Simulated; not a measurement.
# A hop: V_H in MgH₂

An H vacancy in MgH₂ (P4₂/mnm), in a supercell of 72 atoms with charge +1. A path for an H atom between two relaxed sites was found by the nudged elastic band method with three images, the highest of which climbs to the saddle (PBEsol). Points are images; the line only guides the eye.

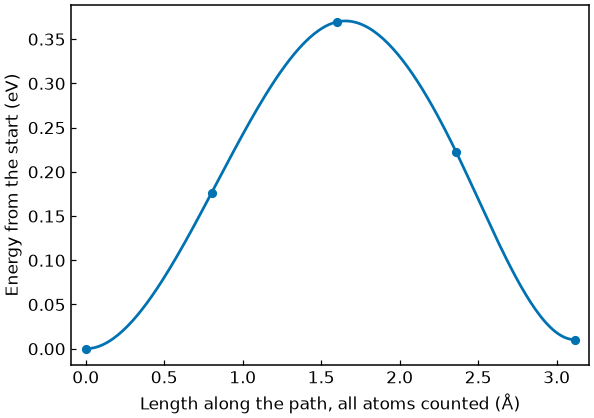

The barrier is 0.37 eV, the same both ways to within 0.01 eV. At the highest image the moving H atom is 1.87 Å from its nearest neighbour, a Mg atom, against 1.92 Å at the start. With an assumed attempt frequency of 10¹³ per second, that means about 1.9 × 10⁹ hops per second at 500 K. Charged cells stand in a uniform background.

Values given without a source come from calculations.

Run time: 6 s on 1 × NVIDIA GB200 (shared by up to 2 runs) with 32 threads of Arm Neoverse V2, shared host (nudged elastic band, PBEsol, Mg24H47, 71 atoms, charge +1, k-mesh 1×1×1, cutoff 420 eV).
